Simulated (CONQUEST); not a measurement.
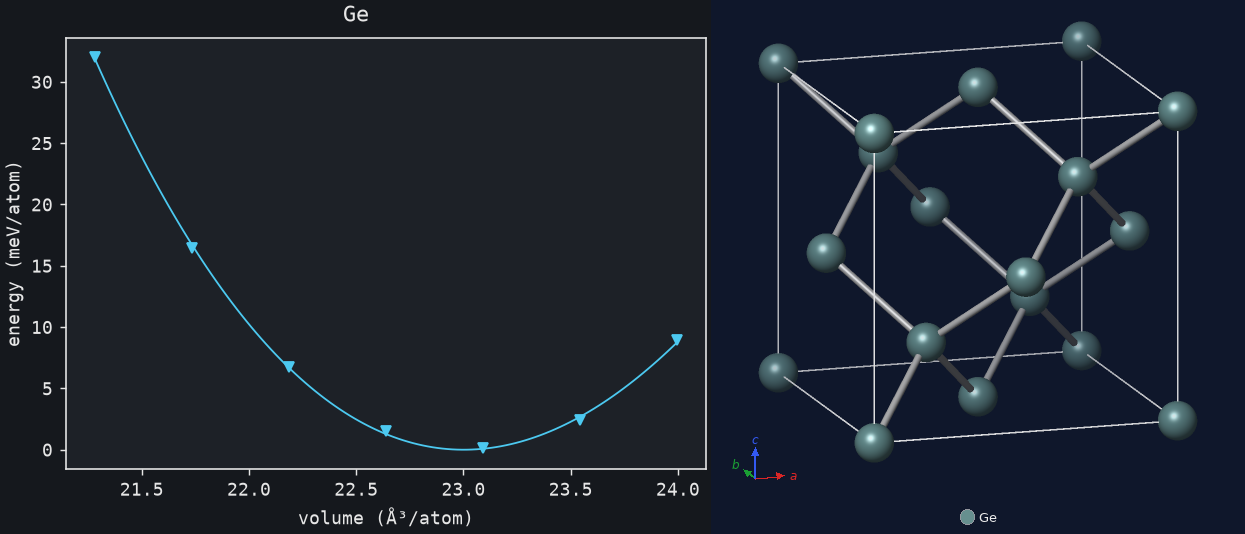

Calculation (CONQUEST 1.3): DFT in numerical atomic orbitals with pseudopotentials, no spin polarisation; energies at scaled volumes of the given cell, shape and fractions fixed, counted from the fit's minimum, third-order Birch-Murnaghan fit. Level: PBEsol.

```tsv
setting	value
k mesh	7×7×5
occupations	Fermi–Dirac
smearing width	0.05 eV
potentials	PseudoDojo NC PBEsol
program settings	basis DZP, grid points 40,40,60
```

Starting cell:
```
Ge
1.0
     4.00068    0.00000    0.00000
     0.00000    4.00068    0.00000
     0.00000    0.00000    5.65782
Ge
4
Direct
  0.00000 0.50000 0.25000
  0.50000 0.00000 0.75000
  0.00000 0.00000 0.50000
  0.50000 0.50000 0.00000
```

Caption: Energy against volume for Ge, space group Fd-3m (No. 227). The conventional cell is drawn beside the plot.

A third-order Birch–Murnaghan fit gives V0 = 23.00 Å³/atom, B0 = 69.9 GPa and B′ = 4.0. The energy is 32.01 meV/atom at volume 21.28 Å³/atom and 8.91 meV/atom at 24.00 Å³/atom; the lowest computed point is at volume 23.09 Å³/atom (0.12 meV/atom), and no other minimum shows.

The PBEsol equation of state behind this needed 3.6 min of wall time on one thread of AMD EPYC 9R45 (Zen 5). The host was shared, so the time is rough.
